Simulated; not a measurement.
**Run report: KCu31O16, field-gradient calculation (part 1 of 3)**

- system: KCu31O16 (defect cell, 48 atoms in the cell)
- method: DFT, revPBE, plane waves, PAW, no spin polarisation

The structure derives from an entry of the Crystallography Open Database.

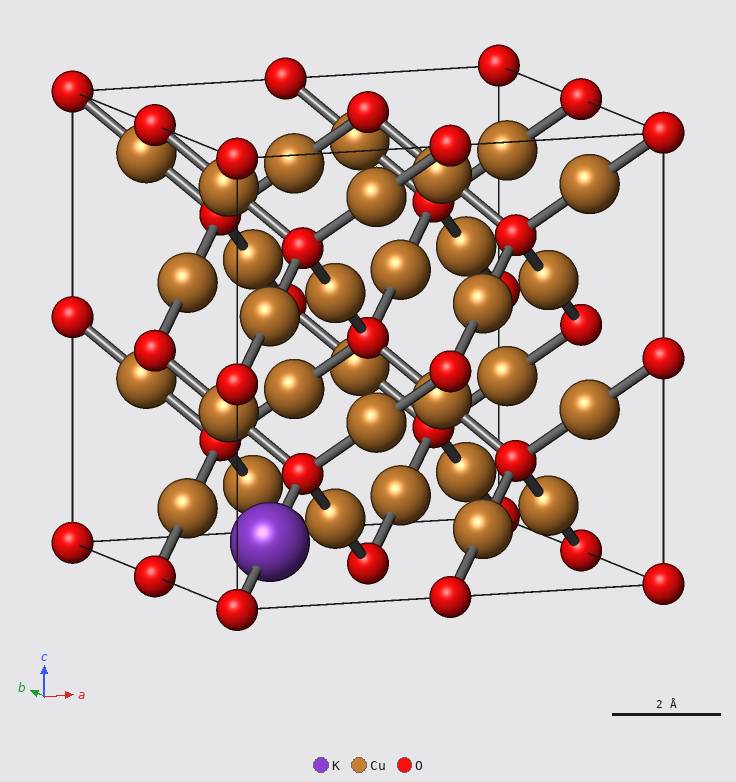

Fig. 1: The structure (ball-and-stick view of the cell of the calculation, seen slightly off an axis). An atom can appear more than once, as a periodic image. Near neighbours in the periodic cell (some may lie outside the picture): K has 2 O at 1.84 Å; Cu has 2 O at 1.84 Å; O has 3 Cu at 1.84 Å and 1 K at 1.84 Å; O has 4 Cu at 1.84 Å.

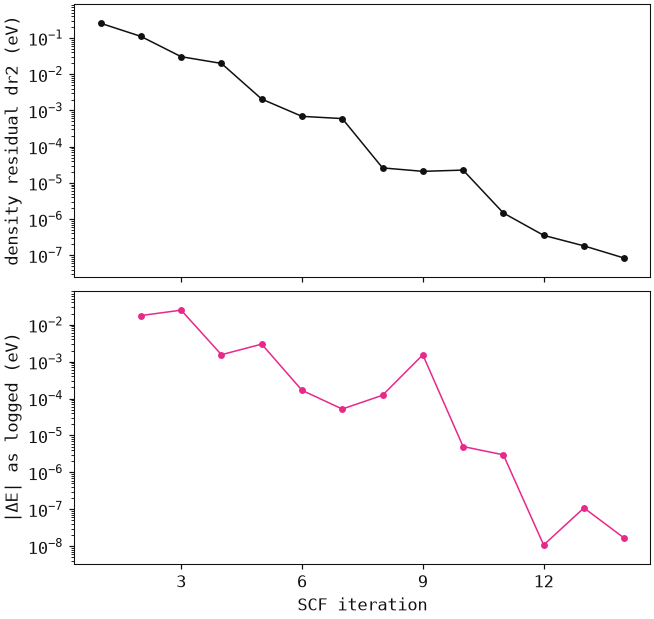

Fig. 2: Convergence of the self-consistent field: density residual dr2 and size of the energy change against the SCF iteration. The residual falls almost steadily, with no more than small rises.

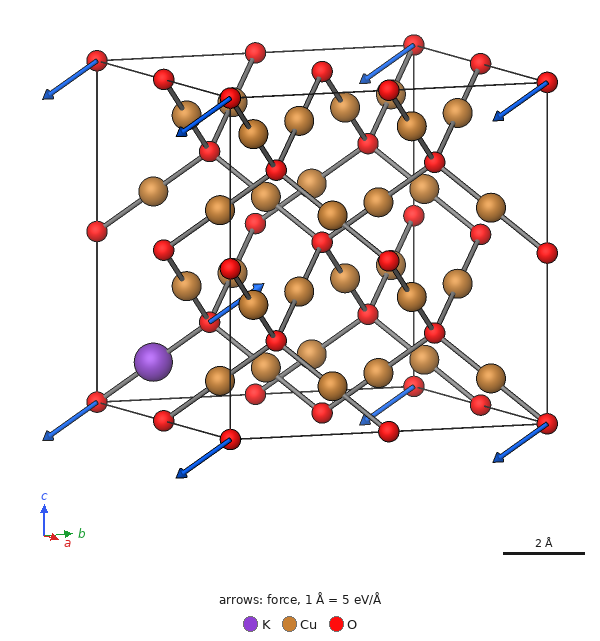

Fig. 3: Forces on the atoms as blue arrows (ball-and-stick view of the cell of the calculation, seen slightly off an axis); the smallest are left out. The largest act on O33, O41 (9.02 eV/Å). Atoms are counted from 1 in the order of the input and aren't labelled in the picture. The geometry is not a stationary point of this energy.

The input and output of the run follow.

## Input
```yaml
crystal:
  lattice:
    - [8.52, 0.0, 0.0]
    - [0.0, 8.52, 0.0]
    - [0.0, 0.0, 8.52]
  atoms:
    - { symbol: K, position: [0.125, 0.125, 0.125] }
    - { symbol: Cu, position: [0.125, 0.125, 0.625] }
    - { symbol: Cu, position: [0.125, 0.625, 0.125] }
    - { symbol: Cu, position: [0.125, 0.625, 0.625] }
    - { symbol: Cu, position: [0.625, 0.125, 0.125] }
    - { symbol: Cu, position: [0.625, 0.125, 0.625] }
    - { symbol: Cu, position: [0.625, 0.625, 0.125] }
    - { symbol: Cu, position: [0.625, 0.625, 0.625] }
    - { symbol: Cu, position: [0.125, 0.375, 0.375] }
    - { symbol: Cu, position: [0.125, 0.375, 0.875] }
    - { symbol: Cu, position: [0.125, 0.875, 0.375] }
    - { symbol: Cu, position: [0.125, 0.875, 0.875] }
    - { symbol: Cu, position: [0.625, 0.375, 0.375] }
    - { symbol: Cu, position: [0.625, 0.375, 0.875] }
    - { symbol: Cu, position: [0.625, 0.875, 0.375] }
    - { symbol: Cu, position: [0.625, 0.875, 0.875] }
    - { symbol: Cu, position: [0.375, 0.375, 0.125] }
    - { symbol: Cu, position: [0.375, 0.375, 0.625] }
    - { symbol: Cu, position: [0.375, 0.875, 0.125] }
    - { symbol: Cu, position: [0.375, 0.875, 0.625] }
    - { symbol: Cu, position: [0.875, 0.375, 0.125] }
    - { symbol: Cu, position: [0.875, 0.375, 0.625] }
    - { symbol: Cu, position: [0.875, 0.875, 0.125] }
    - { symbol: Cu, position: [0.875, 0.875, 0.625] }
    - { symbol: Cu, position: [0.375, 0.125, 0.375] }
    - { symbol: Cu, position: [0.375, 0.125, 0.875] }
    - { symbol: Cu, position: [0.375, 0.625, 0.375] }
    - { symbol: Cu, position: [0.375, 0.625, 0.875] }
    - { symbol: Cu, position: [0.875, 0.125, 0.375] }
    - { symbol: Cu, position: [0.875, 0.125, 0.875] }
    - { symbol: Cu, position: [0.875, 0.625, 0.375] }
    - { symbol: Cu, position: [0.875, 0.625, 0.875] }
    - { symbol: O, position: [0.0, 0.0, 0.0] }
    - { symbol: O, position: [0.0, 0.0, 0.5] }
    - { symbol: O, position: [0.0, 0.5, 0.0] }
    - { symbol: O, position: [0.0, 0.5, 0.5] }
    - { symbol: O, position: [0.5, 0.0, 0.0] }
    - { symbol: O, position: [0.5, 0.0, 0.5] }
    - { symbol: O, position: [0.5, 0.5, 0.0] }
    - { symbol: O, position: [0.5, 0.5, 0.5] }
    - { symbol: O, position: [0.25, 0.25, 0.25] }
    - { symbol: O, position: [0.25, 0.25, 0.75] }
    - { symbol: O, position: [0.25, 0.75, 0.25] }
    - { symbol: O, position: [0.25, 0.75, 0.75] }
    - { symbol: O, position: [0.75, 0.25, 0.25] }
    - { symbol: O, position: [0.75, 0.25, 0.75] }
    - { symbol: O, position: [0.75, 0.75, 0.25] }
    - { symbol: O, position: [0.75, 0.75, 0.75] }
kpoints:
  mp_grid: { grid: [2, 2, 2] }
scf:
  occupations: { method: fermi_dirac, width: 0.01 }
hamiltonian:
  xc: revpbe
  pseudopotentials: { kind: paw }
output:
  forces: true
  stress: true
  populations: true
  efg:
    quadrupole_moments_barn: { K: 0.0603, Cu: -0.22, O: -0.02558 }
    contact_densities: true
basis:
  ecutwfc: "29.4 Ry"
```

Command:
```bash
dft run input.yaml --threads 4 --pin off --max-ram 8192MiB --backend cpu --events-out ev --progress --plain --runs-dir out
```

## Log
```
Warning: basis.ecutwfc = 400.00737781602356 eV is below the records' recommended 420 eV, and the density's cutoff is lower with it unless basis.ecutrho_ratio is high enough to keep the records' density cutoff: compare with a run at a higher cutoff
Engine: dft, aarch64-unknown-linux-gnu
Pseudopotentials: kind: paw
Pseudopotential: K, paw, valence charge 9, recommended cutoff 420 eV (normal), K.paw
Pseudopotential: Cu, paw, valence charge 19, recommended cutoff 420 eV (normal), Cu.paw
Pseudopotential: O, paw, valence charge 6, recommended cutoff 420 eV (normal), O.paw
Functional definition: revPBE
  parameter kappa = 1.245
  parameter beta = 0.06672455060314922
  exchange = pbe_x(kappa = kappa, mu = beta*pi^2/3)
  correlation = pbe_c(beta = beta)
Crystal: 48 atoms, lattice volume = 618.470 Å³
Basis set: ecut = 400.00737781602356 eV, 11123 PW (Γ), exchange–correlation on 120×120×120 points (8 copies of the dense FFT grid, shifted against one another)
Bands: 417, of which v1, the nominal top of the filled ones, is band 347 counted from 1 (346 counted from 0)
Symmetry: 12 space group operations
Space group: R-3m (ITA 166), of the structure as read, at distance tolerance 8.5e-5 Å
k-points: 4 of 8
Non-local potential: K, projectors of the file, l = 0: 3, l = 1: 2, l = 2: 2
Non-local potential: Cu, projectors of the file, l = 0: 3, l = 1: 2, l = 2: 3, l = 3: 1
Non-local potential: O, projectors of the file, l = 0: 2, l = 1: 2, l = 2: 1
PAW form: soft (Blöchl's): semilocal exchange-correlation on the pseudo side does not see the compensation charge
PAW frozen core: K, regenerated for the run's functional, and the local potential with it (the file was generated under x = pbe(κ = 0.804, μ = 0.2195149727645171), c = pbe(β = 0.06672455060314922))
PAW frozen core: Cu, regenerated for the run's functional, and the local potential with it (the file was generated under x = pbe(κ = 0.804, μ = 0.2195149727645171), c = pbe(β = 0.06672455060314922))
PAW frozen core: O, regenerated for the run's functional, and the local potential with it (the file was generated under x = pbe(κ = 0.804, μ = 0.2195149727645171), c = pbe(β = 0.06672455060314922))
PAW one-centre angular grid: K, 110 points (default); XC on 64 Gauss nodes
PAW one-centre angular grid: Cu, 590 points (default); XC on 64 Gauss nodes
PAW one-centre angular grid: O, 110 points (default); XC on 64 Gauss nodes
Initial density: superposition of atomic densities (neutral atoms: chi_scale 0, normalization atom), corrected by the library's trained network
Initial wavefunctions: pseudopotential atomic-orbital guess
Functional: x = revpbe(κ = 1.245, μ = 0.2195149727645171), c = pbe(β = 0.06672455060314922)
SCF iter   1: F=—  HF=-216110.365349 eV  |F-HF|=—  |Δ(HF+E_count)|=         —  Δρ=7.57e-3  dr2=2.56e-1  ethr=1.77e-3  ⟨swp⟩=6.0  Hψ=6309  notcnv=0  defer=3
preconditioner: auto → Resta (q_TF=auto, 2.781 Å⁻¹)  ε∞=10.6  [insulator: Δε(μ)=0.629 eV  Ē_g=10.172 eV  σ=0.010 eV  W_gap=1.00  n_scr=250 (ndim 8)  ℏωp=31.5 eV  f_vac=0.019  D(μ)=0.00/eV (n_scr^D=0)  ε∞_Penn≈10.6]
SCF iter   2: F=—  HF=-216110.347611 eV  |F-HF|=—  |Δ(HF+E_count)|=   1.77e-2  Δρ=5.30e-3  dr2=1.11e-1  ethr=3.69e-5  ⟨swp⟩=2.2  Hψ=3120  notcnv=0  defer=255
SCF iter   3: F=—  HF=-216110.322837 eV  |F-HF|=—  |Δ(HF+E_count)|=   2.48e-2  Δρ=2.23e-3  dr2=3.05e-2  ethr=1.59e-5  ⟨swp⟩=2.8  Hψ=2813  notcnv=0  defer=255
SCF iter   4: F=—  HF=-216110.321299 eV  |F-HF|=—  |Δ(HF+E_count)|=   1.54e-3  Δρ=2.00e-3  dr2=1.99e-2  ethr=4.39e-6  ⟨swp⟩=2.2  Hψ=2332  notcnv=0  defer=255
SCF iter   5: F=—  HF=-216110.318324 eV  |F-HF|=—  |Δ(HF+E_count)|=   2.98e-3  Δρ=4.65e-4  dr2=2.06e-3  ethr=2.86e-6  ⟨swp⟩=2.2  Hψ=2215  notcnv=0  defer=255
SCF iter   6: F=—  HF=-216110.318157 eV  |F-HF|=—  |Δ(HF+E_count)|=   1.67e-4  Δρ=3.26e-4  dr2=6.86e-4  ethr=2.97e-7  ⟨swp⟩=2.0  Hψ=2237  notcnv=0  defer=255
SCF iter   7: F=—  HF=-216110.318209 eV  |F-HF|=—  |Δ(HF+E_count)|=   5.20e-5  Δρ=3.88e-4  dr2=5.96e-4  ethr=9.89e-8  ⟨swp⟩=2.0  Hψ=2698  notcnv=0  defer=255
SCF iter   8: F=—  HF=-216110.318086 eV  |F-HF|=—  |Δ(HF+E_count)|=   1.23e-4  Δρ=7.44e-5  dr2=2.59e-5  ethr=8.59e-8  ⟨swp⟩=2.0  Hψ=2720  notcnv=0  defer=255
SCF iter   9: F=—  HF=-216110.316554 eV  |F-HF|=—  |Δ(HF+E_count)|=   1.53e-3  Δρ=6.87e-5  dr2=2.08e-5  ethr=3.74e-9  ⟨swp⟩=2.0  Hψ=2832  notcnv=0  defer=255
SCF iter  10: F=—  HF=-216110.316559 eV  |F-HF|=—  |Δ(HF+E_count)|=   5.01e-6  Δρ=7.42e-5  dr2=2.25e-5  ethr=3.00e-9  ⟨swp⟩=2.0  Hψ=2705  notcnv=0  defer=255
SCF iter  11: F=—  HF=-216110.316556 eV  |F-HF|=—  |Δ(HF+E_count)|=   2.99e-6  Δρ=1.71e-5  dr2=1.47e-6  ethr=3.00e-9  ⟨swp⟩=2.0  Hψ=2771  notcnv=0  defer=255
SCF iter  12: F=—  HF=-216110.316556 eV  |F-HF|=—  |Δ(HF+E_count)|=   1.08e-8  Δρ=9.02e-6  dr2=3.55e-7  ethr=2.11e-10  ⟨swp⟩=2.0  Hψ=2300  notcnv=0  defer=255
SCF iter  13: F=—  HF=-216110.316556 eV  |F-HF|=—  |Δ(HF+E_count)|=   1.09e-7  Δρ=6.34e-6  dr2=1.82e-7  ethr=5.12e-11  ⟨swp⟩=2.0  Hψ=2741  notcnv=0  defer=255
SCF iter  14: F=-216110.316556 eV  HF=-216110.316556 eV  |F-HF|=5.97e-8  |Δ(HF+E_count)|=   1.66e-8  Δρ=4.49e-6  dr2=8.37e-8  ethr=1.44e-11  ⟨swp⟩=9.5  Hψ=7613  notcnv=0
SCF 1 converged in 14 iterations: F = -216110.316556 eV  dr2 = 8.37e-8
  greatest PAW one-centre occupation: 1.000 electrons in one spin orbital (limit 2), on the Cu atom at site 1 (counted from 0), in its partial waves of l = 0
SCF converged after 14 iterations
Free energy (F): -216110.316556 eV
Harris-Foulkes:  -216110.316556 eV  (|F-HF|=5.97e-8)
Internal energy: -216110.316556 eV  (E = F + TS)
E sigma→0 (E₀):  -216110.316556 eV
Fermi energy:    11.460173 eV
--- Per-component energies (eV) ---
  E_band       = -14129.856972
  E_kinetic    = 12342.711019
  E_local      = -154673.384505  (includes V_loc(G=0)·N_el)
  E_nonlocal   = 13016.965027
  E_hartree    = 67583.324027
  E_xc         = -4051.363193
  E_vxc        = -5191.122993  (∫ρ·V_xc dr)
  E_paw        = -55111.467255  (= ΣΔE_a)
  E_vpaw       = -14791.786854  (= ΣTr[D̂ρ^β])
  E_aug_tail   = 0.057061  (compensation charges beyond the density's cutoff)
  E_ewald      = -95215.946518
  E_core_change = -1.212220  (= ΣΔE_core)
  E_smearing   = -0.000000  (= −TS)
  E_closure    = 0.000000  (closes the sum)
  Σ components = -216110.316556   (vs F -216110.316556, Δ=0.00e0)
--- Forces (eV/Å), atoms counted from 1 ---
  atom   1  K      0.00000000    -0.00000000    -0.00000000
  atom   2  Cu     0.00000000     0.00000000     0.00000000
  atom   3  Cu     0.00000000    -0.00000000    -0.00000000
  atom   4  Cu     0.00000000     0.00000000     0.00000000
  atom   5  Cu     0.00000000     0.00000000     0.00000000
  atom   6  Cu     0.00000000     0.00000000    -0.00000000
  atom   7  Cu     0.00000000    -0.00000000    -0.00000000
  atom   8  Cu    -0.00000000     0.00000000    -0.00000000
  atom   9  Cu     0.40599569     0.13317577     0.13317577
  atom  10  Cu    -0.00000000     0.33089563    -0.33089563
  atom  11  Cu     0.00000000    -0.33089563     0.33089563
  atom  12  Cu    -0.40599569    -0.13317577    -0.13317577
  atom  13  Cu    -0.02393458     0.03112396     0.03112396
  atom  14  Cu    -0.00000000     0.01532723    -0.01532723
  atom  15  Cu     0.00000000    -0.01532723     0.01532723
  atom  16  Cu     0.02393458    -0.03112396    -0.03112396
  atom  17  Cu     0.13317577     0.13317577     0.40599569
  atom  18  Cu     0.03112396     0.03112396    -0.02393458
  atom  19  Cu     0.33089563    -0.33089563     0.00000000
  atom  20  Cu     0.01532723    -0.01532723     0.00000000
  atom  21  Cu    -0.33089563     0.33089563    -0.00000000
  atom  22  Cu    -0.01532723     0.01532723    -0.00000000
  atom  23  Cu    -0.13317577    -0.13317577    -0.40599569
  atom  24  Cu    -0.03112396    -0.03112396     0.02393458
  atom  25  Cu     0.13317577     0.40599569     0.13317577
  atom  26  Cu     0.33089563     0.00000000    -0.33089563
  atom  27  Cu     0.03112396    -0.02393458     0.03112396
  atom  28  Cu     0.01532723     0.00000000    -0.01532723
  atom  29  Cu    -0.33089563    -0.00000000     0.33089563
  atom  30  Cu    -0.13317577    -0.40599569    -0.13317577
  atom  31  Cu    -0.01532723    -0.00000000     0.01532723
  atom  32  Cu    -0.03112396     0.02393458    -0.03112396
  atom  33  O     -5.20560624    -5.20560624    -5.20560624
  atom  34  O      0.04060424     0.04060424    -0.22735586
  atom  35  O      0.04060424    -0.22735586     0.04060424
  atom  36  O     -0.06912462     0.02152428     0.02152428
  atom  37  O     -0.22735586     0.04060424     0.04060424
  atom  38  O      0.02152428    -0.06912462     0.02152428
  atom  39  O      0.02152428     0.02152428    -0.06912462
  atom  40  O      0.03150544     0.03150544     0.03150544
  atom  41  O      5.20560624     5.20560624     5.20560624
  atom  42  O     -0.04060424    -0.04060424     0.22735586
  atom  43  O     -0.04060424     0.22735586    -0.04060424
  atom  44  O      0.06912462    -0.02152428    -0.02152428
  atom  45  O      0.22735586    -0.04060424    -0.04060424
  atom  46  O     -0.02152428     0.06912462    -0.02152428
  atom  47  O     -0.02152428    -0.02152428     0.06912462
  atom  48  O     -0.03150544    -0.03150544    -0.03150544
  max |Σ_I F_I| component: 1.55e-15 eV/Å
--- Stress (GPa, compression-positive) ---
       10.268963       3.168262       3.168262
        3.168262      10.268963       3.168262
        3.168262       3.168262      10.268963
  P = ⅓ Tr σ = 10.2690 GPa (102.690 kbar)
--- PAW observables at the nuclei: V_zz in 10²¹ V/m², potentials from the cell's mean, atoms counted from 1 ---
  atom   1  K  V_zz =   -22.789190   η = 0.0000   by run symmetry: allowed   C_q = -33.2277 MHz
            electrostatic potential = -2072.208574 V   contact ρ = 34791.009246 e/Å³
  atom   2  Cu V_zz =    -5.762331   η = 0.0629   by run symmetry: allowed   C_q = +30.6532 MHz
            electrostatic potential = -3756.869476 V   contact ρ = 147624.007113 e/Å³
  atom   3  Cu V_zz =    -5.762331   η = 0.0629   by run symmetry: allowed   C_q = +30.6532 MHz
            electrostatic potential = -3756.869476 V   contact ρ = 147624.007113 e/Å³
  atom   4  Cu V_zz =    -5.566736   η = 0.0836   by run symmetry: allowed   C_q = +29.6127 MHz
            electrostatic potential = -3756.832670 V   contact ρ = 147624.380591 e/Å³
  atom   5  Cu V_zz =    -5.762331   η = 0.0629   by run symmetry: allowed   C_q = +30.6532 MHz
            electrostatic potential = -3756.869476 V   contact ρ = 147624.007113 e/Å³
  atom   6  Cu V_zz =    -5.566736   η = 0.0836   by run symmetry: allowed   C_q = +29.6127 MHz
            electrostatic potential = -3756.832670 V   contact ρ = 147624.380591 e/Å³
  atom   7  Cu V_zz =    -5.566736   η = 0.0836   by run symmetry: allowed   C_q = +29.6127 MHz
            electrostatic potential = -3756.832670 V   contact ρ = 147624.380591 e/Å³
  atom   8  Cu V_zz =    -5.652922   η = 0.0000   by run symmetry: allowed   C_q = +30.0712 MHz
            electrostatic potential = -3756.884376 V   contact ρ = 147624.656968 e/Å³
  atom   9  Cu V_zz =    -5.899138   η = 0.0640   by run symmetry: allowed   C_q = +31.3809 MHz
            electrostatic potential = -3756.879135 V   contact ρ = 147625.789135 e/Å³
  atom  10  Cu V_zz =    -5.394877   η = 0.2752   by run symmetry: allowed   C_q = +28.6985 MHz
            electrostatic potential = -3756.749203 V   contact ρ = 147625.255779 e/Å³
  atom  11  Cu V_zz =    -5.394877   η = 0.2752   by run symmetry: allowed   C_q = +28.6985 MHz
            electrostatic potential = -3756.749203 V   contact ρ = 147625.255779 e/Å³
  atom  12  Cu V_zz =    -5.899138   η = 0.0640   by run symmetry: allowed   C_q = +31.3809 MHz
            electrostatic potential = -3756.879135 V   contact ρ = 147625.789135 e/Å³
  atom  13  Cu V_zz =    -5.696121   η = 0.1326   by run symmetry: allowed   C_q = +30.3010 MHz
            electrostatic potential = -3756.887436 V   contact ρ = 147624.016981 e/Å³
  atom  14  Cu V_zz =    -5.543971   η = 0.0565   by run symmetry: allowed   C_q = +29.4916 MHz
            electrostatic potential = -3756.847272 V   contact ρ = 147624.390375 e/Å³
  atom  15  Cu V_zz =    -5.543971   η = 0.0565   by run symmetry: allowed   C_q = +29.4916 MHz
            electrostatic potential = -3756.847272 V   contact ρ = 147624.390375 e/Å³
  atom  16  Cu V_zz =    -5.696121   η = 0.1326   by run symmetry: allowed   C_q = +30.3010 MHz
            electrostatic potential = -3756.887436 V   contact ρ = 147624.016981 e/Å³
  atom  17  Cu V_zz =    -5.899138   η = 0.0640   by run symmetry: allowed   C_q = +31.3809 MHz
            electrostatic potential = -3756.879135 V   contact ρ = 147625.789135 e/Å³
  atom  18  Cu V_zz =    -5.696121   η = 0.1326   by run symmetry: allowed   C_q = +30.3010 MHz
            electrostatic potential = -3756.887436 V   contact ρ = 147624.016981 e/Å³
  atom  19  Cu V_zz =    -5.394877   η = 0.2752   by run symmetry: allowed   C_q = +28.6985 MHz
            electrostatic potential = -3756.749203 V   contact ρ = 147625.255779 e/Å³
  atom  20  Cu V_zz =    -5.543971   η = 0.0565   by run symmetry: allowed   C_q = +29.4916 MHz
            electrostatic potential = -3756.847272 V   contact ρ = 147624.390375 e/Å³
  atom  21  Cu V_zz =    -5.394877   η = 0.2752   by run symmetry: allowed   C_q = +28.6985 MHz
            electrostatic potential = -3756.749203 V   contact ρ = 147625.255779 e/Å³
  atom  22  Cu V_zz =    -5.543971   η = 0.0565   by run symmetry: allowed   C_q = +29.4916 MHz
            electrostatic potential = -3756.847272 V   contact ρ = 147624.390375 e/Å³
  atom  23  Cu V_zz =    -5.899138   η = 0.0640   by run symmetry: allowed   C_q = +31.3809 MHz
            electrostatic potential = -3756.879135 V   contact ρ = 147625.789135 e/Å³
  atom  24  Cu V_zz =    -5.696121   η = 0.1326   by run symmetry: allowed   C_q = +30.3010 MHz
            electrostatic potential = -3756.887436 V   contact ρ = 147624.016981 e/Å³
  atom  25  Cu V_zz =    -5.899138   η = 0.0640   by run symmetry: allowed   C_q = +31.3809 MHz
            electrostatic potential = -3756.879135 V   contact ρ = 147625.789135 e/Å³
  atom  26  Cu V_zz =    -5.394877   η = 0.2752   by run symmetry: allowed   C_q = +28.6985 MHz
            electrostatic potential = -3756.749203 V   contact ρ = 147625.255779 e/Å³
  atom  27  Cu V_zz =    -5.696121   η = 0.1326   by run symmetry: allowed   C_q = +30.3010 MHz
            electrostatic potential = -3756.887436 V   contact ρ = 147624.016981 e/Å³
```

Cost: the run behind this (48 atoms in its input) needed 51 s on 4 threads of Arm Neoverse V1, with a peak memory of 3.9 GiB. The host was shared, so the time is rough. The program was a development build.
